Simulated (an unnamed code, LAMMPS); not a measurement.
**Free surface of aqueous N(CH3)4+ and OH-, 6.6 mol of salt per kg of water at 400 K (221 atoms): cheaper and dearer calculations compared**

Aim: see how far forces, energy and gap of free surface of aqueous N(CH3)4+ and OH-, 6.6 mol of salt per kg of water at 400 K (221 atoms) move when the settings change, and what each change costs. A setting counts as converged where the r.m.s. difference of forces stays under 1 % of the r.m.s. force.

Program: the unnamed code. Level of theory: Kohn-Sham DFT, PBE+D3(BJ), PAW (set soft_2), plane waves. Results are calculated unless marked as measured.

## 1. Set-up

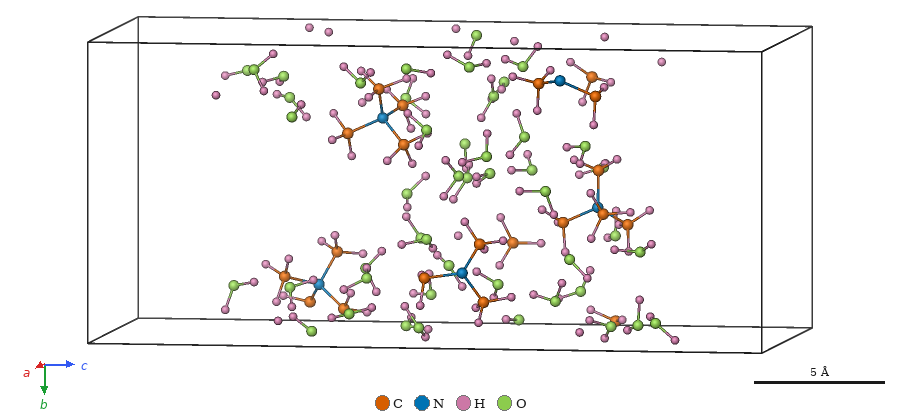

The starting structure, seen from the side, with the c axis across the page (carbon orange, nitrogen blue, hydrogen pink, oxygen green). Bonds to atoms that aren't drawn are left out. Some periodic images of atoms are drawn too.

The cell holds 221 atoms: 20 C, 5 N, 149 H and 47 O. Its edges and angles: a = 11.708 Å, b = 11.708 Å, c = 26.471 Å, α = 90.0°, β = 90.0°, γ = 90.0°. 42 H2O, 5 N(CH3)4+, 5 OH- placed at random, at 1.01 g/cm³, as a film with 12 Å of vacuum; overlaps pushed apart, then 10 ps at 440 K with MMFF94 bonds, angles, torsions, charges and radii (Halgren, J. Comput. Chem. 17, 490 (1996)) in harmonic and 12-6 forms; SPC/E water (Berendsen, Grigera and Straatsma, J. Phys. Chem. 91, 6269 (1987)). Snapshot after 20 ps at 400 K and fixed volume. Vacuum lies along c.

Limits known from the start: The network of contacts between molecules at the start is that of the classical potential that made the cell, and needn't be the one that DFT or experiment would give. The concentration wasn't checked against solubility and may exceed it. Beside vacuum, support functions can miss their usual error bounds without a warning. The Brillouin zone is sampled at Γ only, in a cell whose shortest periodic width is 12 Å.

## 2. The classical run that made the cell

A classical potential makes the cell.

This step: classical MD, MMFF94 bonds, angles, torsions, charges and radii (Halgren, J. Comput. Chem. 17, 490 (1996)) in harmonic and 12-6 forms; SPC/E water (Berendsen, Grigera and Straatsma, J. Phys. Chem. 91, 6269 (1987)) (LAMMPS 22 Jul 2025 - Update 4).

The input, in.lmp:

```
# free surface of aqueous N(CH3)4+ and OH-, 6.6 mol of salt per kg of water
units real
atom_style full
boundary p p p
bond_style harmonic
angle_style harmonic
dihedral_style opls
improper_style harmonic
special_bonds lj 0 0 0.5 coul 0 0 0.75
read_data data.lmp
neigh_modify delay 0 every 1 check yes one 4000
comm_modify cutoff 12.0
timestep 0.5
thermo_style custom step time temp pe press density
thermo_modify norm yes
# push overlapping molecules apart
pair_style soft 2.6
pair_coeff * * 0.0
variable a equal ramp(1,60)
fix ad all adapt 1 pair soft a * * v_a
velocity all create 440 553458 mom yes dist gaussian
fix lim all nve/limit 0.03
fix lan all langevin 440 440 50 553459 zero yes
thermo 1000
run 3000 post no
unfix ad
pair_style lj/cut/coul/long 9.0
pair_modify mix arithmetic
pair_coeff 1 1 0.0678 3.3680   # C
pair_coeff 2 2 0.0721 3.3270   # N
pair_coeff 3 3 0.0216 2.5400   # H
pair_coeff 4 4 0.1553 3.1660   # O
pair_coeff 5 5 0.0000 1.0000   # H
pair_coeff 6 6 0.0763 3.6820   # O
# [... 20 lines left out ...]
compute msd all msd com yes
thermo 5000
fix md all nvt temp 400 400 100
run 20000 post no
print "== T400: mean square displacement over the hold $(c_msd[4]:%.2f) A^2"
unfix md
uncompute msd
write_dump all custom T400.dump id type xs ys zs modify sort id
```

On the command line:

```
$ lmp -in in.lmp -log none -nocite
```

Numbers of over 12 decimals in the logs are rounded to 6 here.

The log of the run:

```text
LAMMPS (22 Jul 2025 - Update 4)
Reading data file ...
  orthogonal box = (0 0 0) to (11.70752 11.70752 26.47101)
  221 atoms
  orthogonal box = (0 0 0) to (11.70752 11.70752 26.47101)
  169 bonds
  192 angles
  180 dihedrals
   Step          Time           Temp          PotEng         Press         Density
         0   0              440            0.28026715     892.19845      0.55487436
      1000   500            406.355        0.93725398     9584.028       0.55487436
      2000   1000           476.77991      0.95268602     10305.143      0.55487436
      3000   1500           397.58076      1.0716569      1403.9395      0.55487436
PPPM initialization ...
  G vector (1/distance) = 0.30333868
  grid = 8 8 15
  estimated relative force accuracy = 3.765227e-05
   Step          Time           Temp          PotEng         Press         Density
[... 14 lines left out ...]
      2000   1000           411.13527     -4.27478       -1658.5934      0.55487436
   Step          Time           Temp          PotEng         Press         Density
      2000   1000           508.14472     -4.5986228      537.58173      0.55487436
[... 5 lines left out ...]
   Step          Time           Temp          PotEng         Press         Density
[... 4 lines left out ...]
   Step          Time           Temp          PotEng         Press         Density
[... 2 lines left out ...]
     25000   24000          417.24904     -4.7805656     -1871.1886      0.55487436
     30000   29000          412.65836     -4.8015257      876.70093      0.55487436
     35000   34000          376.84224     -4.4718228     -3926.3995      0.55487436
     37000   36000          381.704       -4.7046762     -2209.576       0.55487436
== T400: mean square displacement over the hold 34.39 A^2
```

The input also reads data.lmp (atoms, bonds and types; not printed here).

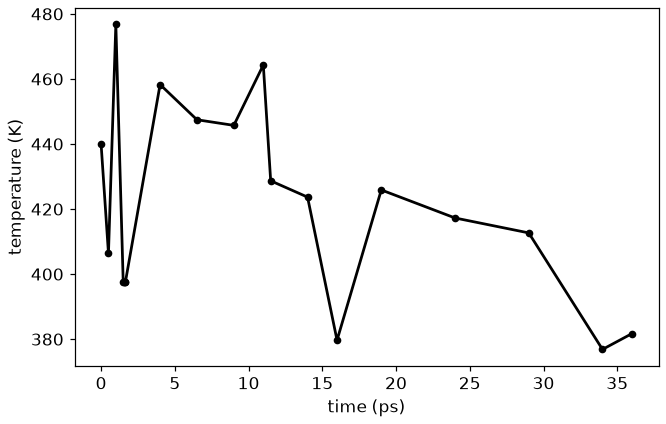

Temperature, plotted against time.

## 3. Plane-wave single point

The first run fixes the reference, at a cutoff of 420 eV.

The input, input.yaml:

```yaml
crystal:
  lattice:
    - [11.70752, 0.0, 0.0]
    - [0.0, 11.70752, 0.0]
    - [0.0, 0.0, 26.47101]
  atoms:
    - { symbol: C, position: [0.40249, 0.63202, 0.7536] }
    - { symbol: "N", position: [0.47676, 0.56936, 0.71488] }
    - { symbol: C, position: [0.46455, 0.62237, 0.66243] }
    - { symbol: C, position: [0.60086, 0.58063, 0.73218] }
    - { symbol: C, position: [0.44446, 0.44923, 0.71354] }
    - { symbol: H, position: [0.4477, 0.71644, 0.7586] }
    - { symbol: H, position: [0.40717, 0.58286, 0.78653] }
    - { symbol: H, position: [0.31889, 0.63906, 0.73405] }
    - { symbol: H, position: [0.51088, 0.57665, 0.63472] }
    - { symbol: H, position: [0.49072, 0.71832, 0.66766] }
    - { symbol: H, position: [0.37577, 0.62872, 0.64831] }
    - { symbol: H, position: [0.6046, 0.57324, 0.77287] }
    - { symbol: H, position: [0.64328, 0.65875, 0.71761] }
    - { symbol: H, position: [0.64687, 0.5079, 0.71711] }
    - { symbol: H, position: [0.35458, 0.43404, 0.71626] }
    - { symbol: H, position: [0.48657, 0.40799, 0.74417] }
    - { symbol: H, position: [0.48442, 0.41211, 0.68038] }
    - { symbol: C, position: [0.22175, 0.93963, 0.31876] }
    - { symbol: "N", position: [0.17153, 0.86462, 0.27832] }
    - { symbol: C, position: [0.24487, 0.83362, 0.23297] }
    - { symbol: C, position: [0.12105, 0.75979, 0.30156] }
    - { symbol: C, position: [0.07007, 0.9319, 0.25734] }
    - { symbol: H, position: [0.28458, 0.88215, 0.33374] }
    - { symbol: H, position: [0.15834, 0.95568, 0.34866] }
    - { symbol: H, position: [0.25483, 0.01947, 0.299] }
    - { symbol: H, position: [0.3137, 0.76911, 0.24416] }
    - { symbol: H, position: [0.28624, 0.91427, 0.22386] }
    - { symbol: H, position: [0.19612, 0.79792, 0.2012] }
    - { symbol: H, position: [0.19808, 0.6985, 0.30392] }
    - { symbol: H, position: [0.0549, 0.73088, 0.27348] }
    - { symbol: H, position: [0.0709, 0.76945, 0.33598] }
    - { symbol: H, position: [0.0805, 0.02077, 0.25723] }
    [... 183 atom lines left out ...]
    - { symbol: O, position: [0.86629, 0.70984, 0.70242] }
    - { symbol: H, position: [0.87839, 0.77015, 0.72958] }
    - { symbol: O, position: [0.48245, 0.00348, 0.53547] }
    - { symbol: H, position: [0.52523, 0.06769, 0.52595] }
    - { symbol: O, position: [0.03054, 0.40357, 0.48434] }
    - { symbol: H, position: [0.01331, 0.48598, 0.48466] }
kpoints:
  mp_grid: { grid: [1, 1, 1] }
hamiltonian:
  xc: pbe
  dispersion: d3bj
scf:
  occupations: { method: fixed }
output:
  forces: true
  populations: true
  dos:
    method: { smearing: { sigma: 0.15 } }
    de: 0.1
    projected: { site_lists: { C: [C], H: [H], "N": ["N"], O: [O] } }
  eigenvalues: true
  write_density: true
  write_potential: true
  volumetric_format: npy
```

On the command line:

```
$ dft run input.yaml --threads 8 --pin off --max-ram 15872MiB --backend cpu --events-out ev --progress --plain --runs-dir out
```

The log of the run:

```text
Engine: dft, x86_64-unknown-linux-gnu
Pseudopotentials: kind: paw
Pseudopotential: C, paw, valence charge 4, recommended cutoff 420 eV (normal), C.paw
Pseudopotential: N, paw, valence charge 5, recommended cutoff 420 eV (normal), N.paw
Pseudopotential: H, paw, valence charge 1, recommended cutoff 420 eV (normal), H.paw
Pseudopotential: O, paw, valence charge 6, recommended cutoff 420 eV (normal), O.paw
[... 5 lines on functional and potentials left out ...]
Crystal: 221 atoms, lattice volume = 3628.276 Å³
Basis set: ecut = 420 eV, 71001 PW (Γ), exchange–correlation on 160×160×360 points (8 copies of the dense FFT grid, shifted against one another)
Bands: 489, of which v1, the nominal top of the filled ones, is band 268 counted from 1 (267 counted from 0)
Symmetry: 1 space group operations
Space group: P1 (ITA 1), of the structure as read, at distance tolerance 1.5e-4 Å
k-points: 1
[... 9 lines on functional and potentials left out ...]
Initial density: superposition of atomic densities (neutral atoms: chi_scale 0, normalization atom), corrected by the library's trained network
Initial wavefunctions: pseudopotential atomic-orbital guess
Functional: x = pbe(κ = 0.804, μ = 0.219515), c = pbe(β = 0.066725)
SCF iter   1: F=—  HF=-35999.070121 eV  |F-HF|=—  |Δ(HF+E_count)|=         —  Δρ=3.31e-3  dr2=5.95e-1  ethr=1.77e-3  ⟨swp⟩=5.0  Hψ=1721  notcnv=0  defer=219
preconditioner: auto → Resta (q_TF=auto, 1.984 Å⁻¹)  ε∞=1.8  [insulator: Δε(μ)=3.632 eV  Ē_g=16.095 eV  n_scr=484 (ndim 8)  ℏωp=14.2 eV  f_vac=0.507  ε∞_Penn≈1.8  vacuum switching on, ρ_ref=1.9e-2 e/Å³]
SCF iter   2: F=—  HF=-35998.880957 eV  |F-HF|=—  |Δ(HF+E_count)|=   1.89e-1  Δρ=1.54e-3  dr2=8.75e-2  ethr=1.11e-4  ⟨swp⟩=2.0  Hψ=773  notcnv=0  defer=218
SCF iter   3: F=—  HF=-35998.854242 eV  |F-HF|=—  |Δ(HF+E_count)|=   2.67e-2  Δρ=7.39e-4  dr2=2.05e-2  ethr=1.63e-5  ⟨swp⟩=3.0  Hψ=549  notcnv=0  defer=219
SCF iter   4: F=—  HF=-35998.852078 eV  |F-HF|=—  |Δ(HF+E_count)|=   2.16e-3  Δρ=3.32e-4  dr2=3.30e-3  ethr=3.82e-6  ⟨swp⟩=2.0  Hψ=786  notcnv=0  defer=219
SCF iter   5: F=—  HF=-35998.851973 eV  |F-HF|=—  |Δ(HF+E_count)|=   1.05e-4  Δρ=1.26e-4  dr2=4.30e-4  ethr=6.16e-7  ⟨swp⟩=3.0  Hψ=501  notcnv=0  defer=219
SCF iter   6: F=—  HF=-35998.851975 eV  |F-HF|=—  |Δ(HF+E_count)|=   1.94e-6  Δρ=3.53e-5  dr2=3.10e-5  ethr=8.02e-8  ⟨swp⟩=3.0  Hψ=546  notcnv=0  defer=219
SCF iter   7: F=—  HF=-35998.852702 eV  |F-HF|=—  |Δ(HF+E_count)|=   7.27e-4  Δρ=1.16e-5  dr2=2.89e-6  ethr=5.78e-9  ⟨swp⟩=2.0  Hψ=706  notcnv=0  defer=215
SCF iter   8: F=—  HF=-35998.852705 eV  |F-HF|=—  |Δ(HF+E_count)|=   2.27e-6  Δρ=5.69e-6  dr2=9.02e-7  ethr=5.39e-10  ⟨swp⟩=3.0  Hψ=546  notcnv=0  defer=215
SCF iter   9: F=-35998.852705 eV  HF=-35998.852705 eV  |F-HF|=2.81e-8  |Δ(HF+E_count)|=   4.95e-8  Δρ=1.39e-6  dr2=3.91e-8  ethr=1.87e-11  ⟨swp⟩=25.0  Hψ=5381  notcnv=0
SCF 1 converged in 9 iterations: F = -35998.852705 eV  dr2 = 3.91e-8
  greatest PAW one-centre occupation: 0.867 electrons in one spin orbital (limit 2), on the O atom at site 211 (counted from 0), in its partial waves of l = 0
WARN: The output density's exchange-correlation potential varies sharply where the density is thin. Do not read a vacuum level from v_tot or v_xc, or from such a field of the output density. On a cell that repeats whose density bears no net charge and no dipole along the vacuum's axis use v_es (v_loc + v_h of the components); [...]
SCF converged after 9 iterations
Free energy (F): -35998.852705 eV
Harris-Foulkes:  -35998.852705 eV  (|F-HF|=2.81e-8)
Internal energy: -35998.852705 eV  (E = F + TS)
E sigma→0 (E₀):  -35998.852705 eV
Fermi energy:    -2.737176 eV
--- Per-component energies (eV) ---
  E_band       = -5751.072298
  E_kinetic    = 12721.125282
  E_local      = -191464.228953  (includes V_loc(G=0)·N_el)
  E_nonlocal   = 3280.568577
  E_hartree    = 89702.331334
  E_xc         = -6021.860403
  E_vxc        = -7659.771062  (∫ρ·V_xc dr)
  E_paw        = -10153.641225  (= ΣΔE_a)
  E_vpaw       = -2033.375556  (= ΣTr[D̂ρ^β])
  E_aug_tail   = -0.068953  (compensation charges beyond the density's cutoff)
  E_ewald      = 65944.879431
  E_disp       = -7.957795  (pairwise vdW)
  E_smearing   = -0.000000  (= −TS)
  E_closure    = 0.000000  (closes the sum)
  Σ components = -35998.852705   (vs F -35998.852705, Δ=0.00e0)
--- Forces (eV/Å), atoms counted from 1 ---
  atom   1  C      0.86782831     1.68096872    -2.85010391
  atom   2  N      0.20077162     1.39729825    -0.17122305
  atom   3  C     -0.69494313     3.19076771     1.45390094
  atom   4  C     -0.00396749    -0.06523348    -0.90754734
  atom   5  C      0.90742608    -0.72300592    -0.41875231
  atom   6  H     -0.91681380    -0.64007595     0.01767784
  atom   7  H     -0.32223954    -0.85515705     1.51232749
  atom   8  H      0.24770967     0.19676933     0.91074760
  atom   9  H      1.01515163    -0.59293831    -0.62041348
  atom  10  H     -0.15854928    -1.97980070    -0.49711035
  atom  11  H      0.06046149    -0.46826034     0.64726924
  atom  12  H     -0.06631393     0.20442067     0.40404053
  atom  13  H     -0.60089037    -0.22297611     0.32986992
  atom  14  H      0.26743349    -0.30122964    -0.18608679
[...]
atom 220  O      0.18250638     0.74925215     0.35237991
  atom 221  H     -0.23950130    -0.68404844     0.18358878
  max |Σ_I F_I| component: 2.99e-4 eV/Å
--- Band table (eV) ---
  k-point 0: bands = ["-23.9329", "-23.5789", "-23.4810", "-22.9602", [... 473 levels ...], "7.7756", "7.7931", "7.8004", "7.8353", "7.8583", "7.8823", "7.8944", "7.9375", "7.9517", "7.9675", "7.9792", "8.0075"]
--- Löwdin populations: 221 sites ---
  site symbol       q [e]
     0      C      4.3312
     1      N      4.8550
     2      C      4.3485
[...]
220      H      0.6629
  spilling = 0.012563 (of n_electrons = 536.000000)
```

Run time: 30 s. Hardware: 8 threads of Intel Xeon Platinum 8488C (Sapphire Rapids), shared host; peak memory 4.9 GiB; 3.4 min of CPU time.

The program notes that the exchange-correlation potential is rough where the density is thin.

The run gave:

- free energy: -35998.8527 eV
- free energy per atom: -162.8907 eV/atom
- SCF cycles: 9
- r.m.s. force component: 0.7798 eV/Å
- longest force: 4.937 eV/Å
- Fermi energy: -2.737 eV
- gap (highest filled to lowest empty level): 3.069 eV
- spilling of the projection: 0.01256

The r.m.s. force component of 0.78 eV/Å sets the scale for the differences below.

## 4. Support functions medium

With localised support functions most steps grow linearly with size, though the diagonalisation grows faster unless the density matrix is cut; this run measures error and cost at this size. Besides, the program derives a nominal cutoff of 464 eV for this run, against the reference's 420.

This step: Kohn-Sham DFT, PBE+D3(BJ), PAW (set soft_2), localised support functions (medium) (unnamed code).

input.yaml: that of step 3 with these lines changed.

```diff
@@ -14,2 +14,5 @@
   occupations: { method: fixed }
+  eigensolver: { kind: { support_functions: { accuracy: medium } } }
+  mixing: { beta: 0.2 }
+  max_iter: 150
 output:
@@ -22,4 +25 @@
   eigenvalues: true
-  write_density: true
-  write_potential: true
-  volumetric_format: npy
```

The log of the run:

```text
Warning: scf.eigensolver.kind.support_functions: disabling space-group detection — the functions' gradient is summed over unrotated k-points, so no spatial operation reduces the k-mesh or symmetrises the density; time reversal is kept, so that k and −k are solved as one point where they differ and the mesh holds both, and exact exchange and, on two spinor components, a DFT+U term hold to it where the run has them: [...]
Warning: basis.ecutwfc = 464 eV, auto-derived: no grid that the accuracy of the support functions lays serves the files at the lower one that their records recommend; a deck with other species or settings can derive another value
settings of this run that can trade accuracy for cost: scf.eigensolver.kind.support_functions [...]
[...]
Crystal: 221 atoms, lattice volume = 3628.276 Å³
Basis set: ecut = 464 eV, 82349 PW (Γ), exchange–correlation on 180×180×384 points (8 copies of the dense FFT grid, shifted against one another)
Bands: 322, of which v1, the nominal top of the filled ones, is band 268 counted from 1 (267 counted from 0)
Symmetry: 1 space group operations
k-points: 1
[...]
SCF iter   1: F=—  HF=-36038.899531 eV  |F-HF|=—  |Δ(HF+E_count)|=         —  Δρ=8.71e-2  dr2=2.62e2  ethr=1.00e-1
[...]
SCF iter  14: F=—  HF=-35999.922127 eV  |F-HF|=—  |Δ(HF+E_count)|=   1.95e-3  Δρ=2.59e-5  dr2=2.20e-5  ethr=9.45e-9  κ⁻¹=1.1e-4(r=7)
SCF iter  15: F=-35999.922846 eV  HF=-35999.922844 eV  |F-HF|=1.98e-6  |Δ(HF+E_count)|=   7.17e-4  Δρ=1.09e-5  dr2=3.66e-6  ethr=4.10e-9
SCF 1 converged in 15 iterations: F = -35999.933507 eV  dr2 = 3.66e-6
[...]
output.dos: on the support functions the solved levels are converged up to 5.803 eV from the Fermi level, so that the curves end at 4.956 eV, below the run's highest bands: a larger scf.n_extra_bands or scf.max_iter (beside forces or a stress its default or more) can extend them
SCF converged after 15 iterations
Stability not checked: this state was not tested for a lower state beside it, because the mixer in use, unlike msr1, does not test its closes by its own steps (another_mixer; see scf.mixing.algorithm and scf.lower_state_search)
Free energy (F): -35999.933507 eV
[...]
Internal energy: -35999.933507 eV  (E = F + TS)
E sigma→0 (E₀):  -35999.933507 eV
Fermi energy:    -2.738068 eV
[...]
Σ components = -35999.933507   (vs F -35999.933507, Δ=0.00e0)
--- Forces (eV/Å), atoms counted from 1 ---
  atom   1  C      0.86477305     1.68404306    -2.84461204
  atom   2  N      0.20068200     1.39619474    -0.17142004
  atom   3  C     -0.69666387     3.19337016     1.44524664
  atom   4  C      0.00527922    -0.06607827    -0.90461047
[...]
atom 221  H     -0.23531952    -0.70565889     0.18252861
  max |Σ_I F_I| component: 1.08e-3 eV/Å
--- Band table (eV) ---
[...]
--- Löwdin populations: 221 sites ---
  site symbol       q [e]
     0      C      4.3311
     1      N      4.8546
     2      C      4.3484
[...]
220      H      0.6630
  spilling = 0.012581 (of n_electrons = 536.000000)
[...]
```

Elapsed: 2.1 min, on 8 threads; peak memory 7.3 GiB.

The program notes that the band table was not solved further than the SCF left it and it switched symmetry off.

Keys that differ from the reference: support_functions.accuracy = "medium", scf.max_iter = 150 and scf.mixing.beta = 0.2.

Forces differ from the reference by 11 meV/Å r.m.s., 1.3 % of their size, over a tolerance of 1 %; the energy by -4.9 meV/atom. It took 2.1 min and 15 cycles; the reference's time can't be set against it, since the two runs asked for unlike analyses.

[end of part 1 of 3]

[Logs are printed without paths, hosts, clocks, repeated set-up lines and the standing remarks that a program may print on its own settings, such as how far it seeks lower states.]

[Hosts, paths, dates, database ids (printed as entryN), source tags and the programs' standing remarks are cut or masked in the printed files.]

[The MMFF94 radii named for the starting cell were scaled by 0.96; in molecules described by MMFF94, hydrogen bound to N, O or S took a small fixed 12-6 site in their place.]
